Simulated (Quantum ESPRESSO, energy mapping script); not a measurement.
# Spin model of MnO (Manganosite) from collinear orders, part 2 of 2

Aim: the exchange couplings of MnO (Manganosite) from the energies of a few collinear orders, and the ordering temperature that they give.

PBE with U = 2 eV on Mn d, ortho-atomic projectors; plane waves, U on orthogonalised atomic orbitals unless named otherwise, collinear spin, no spin–orbit coupling.

So far. Step 4 (Order 3: parallel, cell B of 4 atoms): The run ends ferromagnetic. For each magnetic atom its energy differs from the parallel run of the first cell by -0.02 meV, an error that one common reference would have brought in. Step 5 (Run 4 (compensated +−; cell B, 4 atoms)): The run ends antiferromagnetic, 114.95 meV a magnetic atom below the parallel order of its cell.

### Step 6. Parallel start in cell C (6 atoms)

Level of this step: PBE with U = 2 eV on Mn d, ortho-atomic projectors, GBRV potentials (Quantum ESPRESSO).

The parallel order again, as the reference for this cell.

pw.in reads:

```
&control
  calculation = 'scf'
  prefix = 'pw'
  outdir = './tmp/'
  pseudo_dir = './pseudo/'
  verbosity = 'low'
/
&system
  ibrav = 0
  nat = 6
  ntyp = 2
  ecutwfc = 45
  ecutrho = 360
  nbnd = 54
  occupations = 'smearing'
  smearing = 'fd'
  degauss = 0.00367493
  nspin = 2
  starting_magnetization(1) = 0.3000
/
&electrons
  conv_thr = 1.5e-08
  electron_maxstep = 120
  mixing_beta = 0.3
  mixing_mode = 'plain'
/
ATOMIC_SPECIES
  Mn 54.9380 Mn.upf
  O 15.9990 O.upf
CELL_PARAMETERS angstrom
  0.00000000 2.22300000 2.22300000
  -2.22300000 0.00000000 -2.22300000
  -4.44600000 -4.44600000 4.44600000
ATOMIC_POSITIONS crystal
  Mn 0.00000000 0.00000000 0.00000000
  Mn 0.33333333 0.66666667 0.66666667
  Mn 0.66666667 0.33333333 0.33333333
  O 0.66666667 0.33333333 0.83333333
  O 0.00000000 0.00000000 0.50000000
  O 0.33333333 0.66666667 0.16666667
K_POINTS automatic
  11 11 4 0 0 0
HUBBARD {ortho-atomic}
U Mn-3d 2
```

Run with:

```sh
$ OMP_NUM_THREADS=1 mpirun -n 8 pw.x -nk 8 -in pw.in > pw.out
```

Log:

```text
[banner, memory and clock lines left out]
Program PWSCF v.7.5 starts
[...]
unit-cell volume          =     444.8015 (a.u.)^3
     number of atoms/cell      =            6
[...]
number of electrons       =        63.00
     number of Kohn-Sham states=           54
     kinetic-energy cutoff     =      45.0000  Ry
     charge density cutoff     =     360.0000  Ry
[...]
The total energy is F=E-TS. E is the sum of the following terms:
     one-electron contribution =    -328.40168687 Ry
     hartree contribution      =     197.68595864 Ry
     xc contribution           =    -102.56767237 Ry
     ewald contribution        =    -497.32692747 Ry
     Hubbard energy            =       0.06696454 Ry
     total magnetization       =    15.00 Bohr mag/cell
     absolute magnetization    =    15.00 Bohr mag/cell
     convergence has been achieved in  12 iterations
[key lines of the parts left out:]
!    total energy              =    -730.54342940 Ry
the Fermi energy is    13.2282 ev
```

Wall time 30 s (8 MPI ranks of Arm Neoverse V2, shared host); peak memory 1.1 GiB; 4 min of CPU time.

The run ends ferromagnetic. For each magnetic atom its energy differs from the parallel run of the first cell by 0.00 meV, an error that one common reference would have brought in.

### Step 7. Order 6: uncompensated ++−, cell C of 6 atoms

This order reverses 4 of the 12 neighbours at 3.14 Å, 4 of the 6 neighbours at 4.45 Å and 12 of the 24 neighbours at 5.45 Å, counted for an average magnetic atom.

pw.in: that of step 6 with these lines changed.

```diff
@@ -10,6 +10,6 @@
   nat = 6
-  ntyp = 2
+  ntyp = 3
   ecutwfc = 45
   ecutrho = 360
-  nbnd = 54
+  nbnd = 49
   occupations = 'smearing'
@@ -19,2 +19,3 @@
   starting_magnetization(1) = 0.3000
+  starting_magnetization(2) = -0.3000
 /
@@ -27,3 +28,4 @@
 ATOMIC_SPECIES
-  Mn 54.9380 Mn.upf
+  Mn1 54.9380 Mn.upf
+  Mn2 54.9380 Mn.upf
   O 15.9990 O.upf
@@ -34,5 +36,5 @@
 ATOMIC_POSITIONS crystal
-  Mn 0.00000000 0.00000000 0.00000000
-  Mn 0.33333333 0.66666667 0.66666667
-  Mn 0.66666667 0.33333333 0.33333333
+  Mn1 0.00000000 0.00000000 0.00000000
+  Mn1 0.33333333 0.66666667 0.66666667
+  Mn2 0.66666667 0.33333333 0.33333333
   O 0.66666667 0.33333333 0.83333333
@@ -43,2 +45,3 @@
 HUBBARD {ortho-atomic}
-U Mn-3d 2
+U Mn1-3d 2
+U Mn2-3d 2
```

Log:

```text
[banner, memory and clock lines left out]
Program PWSCF v.7.5 starts
[...]
unit-cell volume          =     444.8015 (a.u.)^3
     number of atoms/cell      =            6
[...]
number of electrons       =        63.00
     number of Kohn-Sham states=           49
     kinetic-energy cutoff     =      45.0000  Ry
     charge density cutoff     =     360.0000  Ry
[...]
The total energy is F=E-TS. E is the sum of the following terms:
     one-electron contribution =    -328.39232037 Ry
     hartree contribution      =     197.59974714 Ry
     xc contribution           =    -102.51640080 Ry
     ewald contribution        =    -497.32692747 Ry
     Hubbard energy            =       0.07478764 Ry
     total magnetization       =     5.00 Bohr mag/cell
     absolute magnetization    =    14.29 Bohr mag/cell
     convergence has been achieved in  12 iterations
[key lines of the parts left out:]
!    total energy              =    -730.56111463 Ry
the Fermi energy is    12.9860 ev
```

The job ended after 37 s (8 MPI ranks; peak memory 1.1 GiB; 5 min of CPU time).

The run ends ferrimagnetic, 80.35 meV a magnetic atom below the parallel order of its cell.

### Step 8. Parallel start in cell D (6 atoms)

The parallel order again, as the reference for this cell.

This run holds the same structure in another cell (b 3.144 → 4.446 Å, c 7.701 → 5.445 Å, α 90.0 → 114.1°, β 90.0 → 106.8°, γ 120.0 → 90.0°).

pw.in reads:

```
&control
  calculation = 'scf'
  prefix = 'pw'
  outdir = './tmp/'
  pseudo_dir = './pseudo/'
  verbosity = 'low'
/
&system
  ibrav = 0
  nat = 6
  ntyp = 2
  ecutwfc = 45
  ecutrho = 360
  nbnd = 54
  occupations = 'smearing'
  smearing = 'fd'
  degauss = 0.00367493
  nspin = 2
  starting_magnetization(1) = 0.3000
/
&electrons
  conv_thr = 1.5e-08
  electron_maxstep = 120
  mixing_beta = 0.3
  mixing_mode = 'plain'
/
ATOMIC_SPECIES
  Mn 54.9380 Mn.upf
  O 15.9990 O.upf
CELL_PARAMETERS angstrom
  0.00000000 -2.22300000 -2.22300000
  -4.44600000 0.00000000 0.00000000
  2.22300000 4.44600000 -2.22300000
ATOMIC_POSITIONS crystal
  Mn 0.66666667 0.66666667 0.33333333
  Mn 0.33333333 0.33333333 0.66666667
  Mn 0.00000000 0.00000000 0.00000000
  O 0.66666667 0.16666667 0.33333333
  O 0.33333333 0.83333333 0.66666667
  O 0.00000000 0.50000000 0.00000000
K_POINTS automatic
  10 10 10 0 0 0
HUBBARD {ortho-atomic}
U Mn-3d 2
```

Log:

```text
[banner, memory and clock lines left out]
Program PWSCF v.7.5 starts
[...]
unit-cell volume          =     444.8015 (a.u.)^3
     number of atoms/cell      =            6
[...]
number of electrons       =        63.00
     number of Kohn-Sham states=           54
     kinetic-energy cutoff     =      45.0000  Ry
     charge density cutoff     =     360.0000  Ry
[...]
The total energy is F=E-TS. E is the sum of the following terms:
     one-electron contribution =    -328.39582898 Ry
     hartree contribution      =     197.67877021 Ry
     xc contribution           =    -102.56640065 Ry
     ewald contribution        =    -497.32692747 Ry
     Hubbard energy            =       0.06705734 Ry
     total magnetization       =    15.00 Bohr mag/cell
     absolute magnetization    =    15.00 Bohr mag/cell
     convergence has been achieved in  12 iterations
[key lines of the parts left out:]
!    total energy              =    -730.54343503 Ry
the Fermi energy is    13.1935 ev
```

The job ended after 91 s (8 MPI ranks; peak memory 1.6 GiB; 12 min of CPU time).

The run ends ferromagnetic. For each magnetic atom its energy differs from the parallel run of the first cell by 0.07 meV, an error that one common reference would have brought in.

### Step 9. Uncompensated ++− start in cell D (6 atoms)

This order reverses 6.67 of the 12 neighbours at 3.14 Å, 2.67 of the 6 neighbours at 4.45 Å and 8 of the 24 neighbours at 5.45 Å, counted for an average magnetic atom.

pw.in: that of step 8 with these lines changed.

```diff
@@ -10,6 +10,6 @@
   nat = 6
-  ntyp = 2
+  ntyp = 3
   ecutwfc = 45
   ecutrho = 360
-  nbnd = 54
+  nbnd = 49
   occupations = 'smearing'
@@ -19,2 +19,3 @@
   starting_magnetization(1) = 0.3000
+  starting_magnetization(2) = -0.3000
 /
@@ -27,3 +28,4 @@
 ATOMIC_SPECIES
-  Mn 54.9380 Mn.upf
+  Mn1 54.9380 Mn.upf
+  Mn2 54.9380 Mn.upf
   O 15.9990 O.upf
@@ -34,5 +36,5 @@
 ATOMIC_POSITIONS crystal
-  Mn 0.66666667 0.66666667 0.33333333
-  Mn 0.33333333 0.33333333 0.66666667
-  Mn 0.00000000 0.00000000 0.00000000
+  Mn1 0.66666667 0.66666667 0.33333333
+  Mn1 0.33333333 0.33333333 0.66666667
+  Mn2 0.00000000 0.00000000 0.00000000
   O 0.66666667 0.16666667 0.33333333
@@ -43,2 +45,3 @@
 HUBBARD {ortho-atomic}
-U Mn-3d 2
+U Mn1-3d 2
+U Mn2-3d 2
```

Log:

```text
[banner, memory and clock lines left out]
Program PWSCF v.7.5 starts
[...]
unit-cell volume          =     444.8015 (a.u.)^3
     number of atoms/cell      =            6
[...]
number of electrons       =        63.00
     number of Kohn-Sham states=           49
     kinetic-energy cutoff     =      45.0000  Ry
     charge density cutoff     =     360.0000  Ry
[...]
The total energy is F=E-TS. E is the sum of the following terms:
     one-electron contribution =    -328.28889325 Ry
     hartree contribution      =     197.48143041 Ry
     xc contribution           =    -102.50453673 Ry
     ewald contribution        =    -497.32692747 Ry
     Hubbard energy            =       0.07504301 Ry
     total magnetization       =     5.00 Bohr mag/cell
     absolute magnetization    =    14.25 Bohr mag/cell
     convergence has been achieved in  11 iterations
[key lines of the parts left out:]
!    total energy              =    -730.56388857 Ry
the Fermi energy is    13.1353 ev
```

The job ended after 77 s (8 MPI ranks; peak memory 1.6 GiB; 10 min of CPU time).

The run ends ferrimagnetic, 92.99 meV a magnetic atom below the parallel order of its cell.

### Step 10. Parallel start in cell E (6 atoms)

A new cell needs its own zero of energy.

This run holds the same structure in another cell (b 4.446 → 3.144 Å, c 5.445 → 7.030 Å, α 114.1 → 102.9°, β 106.8 → 102.9°).

pw.in reads:

```
&control
  calculation = 'scf'
  prefix = 'pw'
  outdir = './tmp/'
  pseudo_dir = './pseudo/'
  verbosity = 'low'
/
&system
  ibrav = 0
  nat = 6
  ntyp = 2
  ecutwfc = 45
  ecutrho = 360
  nbnd = 54
  occupations = 'smearing'
  smearing = 'fd'
  degauss = 0.00367493
  nspin = 2
  starting_magnetization(1) = 0.3000
/
&electrons
  conv_thr = 1.5e-08
  electron_maxstep = 120
  mixing_beta = 0.3
  mixing_mode = 'plain'
/
ATOMIC_SPECIES
  Mn 54.9380 Mn.upf
  O 15.9990 O.upf
CELL_PARAMETERS angstrom
  0.00000000 2.22300000 2.22300000
  0.00000000 2.22300000 -2.22300000
  -6.66900000 -2.22300000 0.00000000
ATOMIC_POSITIONS crystal
  Mn 0.00000000 0.00000000 0.00000000
  Mn 0.33333333 0.33333333 0.66666667
  Mn 0.66666667 0.66666667 0.33333333
  O 0.83333333 0.83333333 0.66666667
  O 0.16666667 0.16666667 0.33333333
  O 0.50000000 0.50000000 0.00000000
K_POINTS automatic
  10 10 10 0 0 0
HUBBARD {ortho-atomic}
U Mn-3d 2
```

Log:

```text
[banner, memory and clock lines left out]
Program PWSCF v.7.5 starts
[...]
unit-cell volume          =     444.8015 (a.u.)^3
     number of atoms/cell      =            6
[...]
number of electrons       =        63.00
     number of Kohn-Sham states=           54
     kinetic-energy cutoff     =      45.0000  Ry
     charge density cutoff     =     360.0000  Ry
[...]
The total energy is F=E-TS. E is the sum of the following terms:
     one-electron contribution =    -328.39985006 Ry
     hartree contribution      =     197.68369233 Ry
     xc contribution           =    -102.56727421 Ry
     ewald contribution        =    -497.32692747 Ry
     Hubbard energy            =       0.06699358 Ry
     total magnetization       =    15.00 Bohr mag/cell
     absolute magnetization    =    15.00 Bohr mag/cell
     convergence has been achieved in  12 iterations
[key lines of the parts left out:]
!    total energy              =    -730.54344043 Ry
the Fermi energy is    13.2202 ev
```

Wall time 51 s (8 MPI ranks); peak memory 1.3 GiB.

The run ends ferromagnetic. For each magnetic atom its energy differs from the parallel run of the first cell by -0.03 meV, an error that one common reference would have brought in.

### Step 11. Run 10 (uncompensated ++−; cell E, 6 atoms)

This order reverses 5.33 of the 12 neighbours at 3.14 Å, 1.33 of the 6 neighbours at 4.45 Å and 16 of the 24 neighbours at 5.45 Å, counted for an average magnetic atom.

pw.in: that of step 10 with these lines changed.

```diff
@@ -10,6 +10,6 @@
   nat = 6
-  ntyp = 2
+  ntyp = 3
   ecutwfc = 45
   ecutrho = 360
-  nbnd = 54
+  nbnd = 49
   occupations = 'smearing'
@@ -19,2 +19,3 @@
   starting_magnetization(1) = 0.3000
+  starting_magnetization(2) = -0.3000
 /
@@ -27,3 +28,4 @@
 ATOMIC_SPECIES
-  Mn 54.9380 Mn.upf
+  Mn1 54.9380 Mn.upf
+  Mn2 54.9380 Mn.upf
   O 15.9990 O.upf
@@ -34,5 +36,5 @@
 ATOMIC_POSITIONS crystal
-  Mn 0.00000000 0.00000000 0.00000000
-  Mn 0.33333333 0.33333333 0.66666667
-  Mn 0.66666667 0.66666667 0.33333333
+  Mn1 0.00000000 0.00000000 0.00000000
+  Mn1 0.33333333 0.33333333 0.66666667
+  Mn2 0.66666667 0.66666667 0.33333333
   O 0.83333333 0.83333333 0.66666667
@@ -43,2 +45,3 @@
 HUBBARD {ortho-atomic}
-U Mn-3d 2
+U Mn1-3d 2
+U Mn2-3d 2
```

Log:

```text
[banner, memory and clock lines left out]
Program PWSCF v.7.5 starts
[...]
unit-cell volume          =     444.8015 (a.u.)^3
     number of atoms/cell      =            6
[...]
number of electrons       =        63.00
     number of Kohn-Sham states=           49
     kinetic-energy cutoff     =      45.0000  Ry
     charge density cutoff     =     360.0000  Ry
[...]
The total energy is F=E-TS. E is the sum of the following terms:
     one-electron contribution =    -328.28979201 Ry
     hartree contribution      =     197.50721449 Ry
     xc contribution           =    -102.52100225 Ry
     ewald contribution        =    -497.32692747 Ry
     Hubbard energy            =       0.07247789 Ry
     total magnetization       =     5.00 Bohr mag/cell
     absolute magnetization    =    14.48 Bohr mag/cell
     convergence has been achieved in  11 iterations
[key lines of the parts left out:]
!    total energy              =    -730.55804979 Ry
the Fermi energy is    13.2340 ev
```

Run time: 54 s. Hardware: 8 MPI ranks; peak memory 1.2 GiB; 7.2 min of CPU time.

The run ends ferrimagnetic, 66.38 meV a magnetic atom below the parallel order of its cell.

### Step 12. Mapping onto a Heisenberg model

Each energy difference is a sum of couplings weighted by the pairs that the order reverses. A few near shells are fitted to the differences by least squares. Energies are those extrapolated to zero occupation width, not the free energies F.

The orders side by side; each is measured from the parallel order in the same cell and on the same mesh:

```
                      order  atoms  energy (meV a magnetic atom)  moments (μB)  moments kept as typed  opposed neighbours at 3.14, 4.45, 5.45 Å
         parallel in cell A      4                          0.00          4.25                    yes                                   0, 0, 0
   compensated +− in cell A      4                        -75.94          4.22                    yes                                  8, 0, 16
         parallel in cell B      4                          0.00          4.25                    yes                                   0, 0, 0
   compensated +− in cell B      4                       -114.95          4.18                    yes                                  6, 6, 12
         parallel in cell C      6                          0.00          4.25                    yes                                   0, 0, 0
uncompensated ++− in cell C      6                        -80.35  4.18 to 4.21                    yes                                  4, 4, 12
         parallel in cell D      6                          0.00          4.25                    yes                                   0, 0, 0
uncompensated ++− in cell D      6                        -92.99  4.18 to 4.22                    yes                             6.67, 2.67, 8
         parallel in cell E      6                          0.00          4.25                    yes                                   0, 0, 0
uncompensated ++− in cell E      6                        -66.38  4.20 to 4.23                    yes                            5.33, 1.33, 16
```

Fitted to E = −Σ J e·e over ordered pairs of unit vectors (J > 0 favours parallel moments):

```
 pair  distance (Å)  neighbours  J (meV)
Mn–Mn          3.14          12    -4.69
Mn–Mn          4.45           6    -4.89
Mn–Mn          5.45          24  -0.0212
Mn–Mn          6.29          12   -0.309
```

These orders cannot tell some unfitted shells from fitted ones: the value at 3.14 Å holds J(3.14) + 4 J(8.32); other unfitted shells add to the values wholly or in part.

Adding the shell at 7.03 Å gives -4.6, -4.8, -0.0072, -0.33 and -0.065 meV and a mean-field temperature of 194 K, an exact solve that tests nothing.

Limits of this fit: some orders are gapless and others have a gap.

In mean field these couplings order at 198 K, at q = (0.50, 0.50, 0.50) in fractions of the conventional cell's reciprocal vectors, and give a Curie–Weiss temperature of -694 K.

### Step 13. Finite temperature

Mean field ignores fluctuations and overstates the ordering temperature, so the model is also sampled. The heat capacity peaks where order sets in.

Classical unit spins with these couplings on 8×8×4 copies of a cell that holds the lowest order (512 spins), heat-bath sweeps, cooled from random directions, 831 sweeps to settle and 2493 measured at each temperature, averaged over 8 runs.

```
T (K)  order along the lowest pattern  net moment  heat capacity (k_B a spin)
 23.8                            0.34        0.01                        1.05
 40.6                            0.33        0.01                        1.07
 66.0                            0.40        0.01                        1.27
 82.8                            0.33        0.01                        1.57
 99.7                            0.26        0.01                        1.92
  125                            0.14        0.02                        0.97
  142                            0.11        0.02                        0.62
  159                            0.09        0.02                        0.46
  176                            0.08        0.02                        0.39
  201                            0.07        0.02                        0.30
  218                            0.07        0.02                        0.28
```

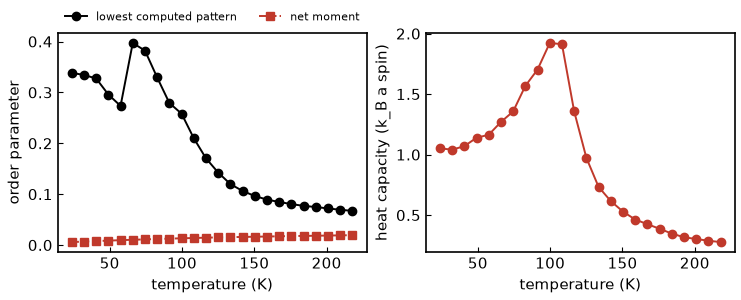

Order parameter and heat capacity against temperature.

The smoothed heat capacity peaks at 101 K. The order column follows one pattern alone; equivalent domains or another pattern share the rest.

### Step 14. Against another level

The first set of orders, under PBE+U (4 eV), QE, GBRV, took 56 min of CPU time summed over its finished orders (seed run apart), these 56 min.

```
                           quantity  this set  first set
                   J at 3.14 Å, meV     -4.69      -3.61
                   J at 4.45 Å, meV     -4.89      -2.79
                   J at 5.45 Å, meV   -0.0212    -0.0176
                   J at 6.29 Å, meV    -0.309     -0.178
ordering temperature, mean field, K       198        113
 heat-capacity peak, Monte Carlo, K       101       43.5
```

The coupling that led in the first set goes from -3.61 to -4.69 meV.

### Step 15. Results

```
lowest order tried                                              : compensated +− in cell B
largest fitted value (a combination of shells), Mn–Mn at 4.45 Å : -4.89 meV
ordering temperature, mean field                                : 198 K
heat-capacity peak, Monte Carlo                                 : 101 K
```

What this shows: Of the orders tried, MnO (Manganosite) prefers the order “compensated +− in cell B” under PBE+U (2 eV), QE, GBRV, with 6 of 12 neighbours at 3.14 Å, 6 of 6 neighbours at 4.45 Å and 12 of 24 neighbours at 5.45 Å opposed, and the heat capacity of the fitted model peaks near 101 K (Monte Carlo, classical spins). The coupling at 4.45 Å is 1.8 times that of the first set, at 0.99 times the CPU time. The largest fitted coupling is the Mn–Mn pair at 4.45 Å, antiferromagnetic at -4.9 meV, across a ligand at about 180°. The orders also reverse pairs at 7.03 Å, which are not fitted, so the fitted values hold their part too. With 5 differences for 4 couplings the fit misses by 0.80 meV at most, a small part of the spread. In the fitted orders moments change by up to 1.6 % against the parallel run of the same cell, so their size stays put. The fit is in doubt: some orders are gapless and others have a gap. The couplings are then rough, the small ones most of all. Monte Carlo puts the peak at 0.51 of the mean-field temperature, since mean field leaves out fluctuations. In tests on simple cubic and body-centred models such peaks lay 5 to 6 % under the bulk value. On cooling, the order along the one computed pattern stays at or under 0.40: the model settles in an equivalent domain, a degenerate mixture or another order. The Curie–Weiss temperature is 6.9 times the peak temperature in size, a mark of frustration. The parallel order holds 5 μB a magnetic atom, spin 2.5; the common factor (S+1)/S would raise the classical 101 K to 141 K, a correction that often overshoots. The classical value and the one scaled by (S+1)/S differ by a factor of 1.4, so closeness of either to the measured temperature is partly a matter of convention.

Comparison with the measured values:

| quantity | measured | PBE+U (2 eV), QE, GBRV, Monte Carlo | PBE+U (2 eV), QE, GBRV, Monte Carlo × (S+1)/S |
| --- | --- | --- | --- |
| ordering temperature (spin model) (K) | 118 | 101 (-14.7 %) | 141 (+19.5 %) |

Measured values from arxiv:1410.6377 (2014).

How well it matches: For the ordering temperature, of the levels listed nearest comes PBE+U (2 eV), QE, GBRV, Monte Carlo (-14.7 %, fair agreement) and farthest PBE+U (2 eV), QE, GBRV, Monte Carlo × (S+1)/S (+19.5 %, fair agreement). A U picked for its result is no test. No cell relaxation is part of this session.

[Logs and program files are shortened in this print: banners, set-up blocks, solver, clock and traceback lines can be left out without a mark of their own.]

[Logs are printed without paths, hosts, clocks, repeated set-up lines and the standing remarks that a program may print on its own settings, such as how far it seeks lower states.]

[Hosts, paths, dates, database ids (printed as entryN), source tags and the programs' standing remarks are cut or masked in the printed files.]

[Where a cell is said to come from a database of computed structures, the database is the Materials Project.]
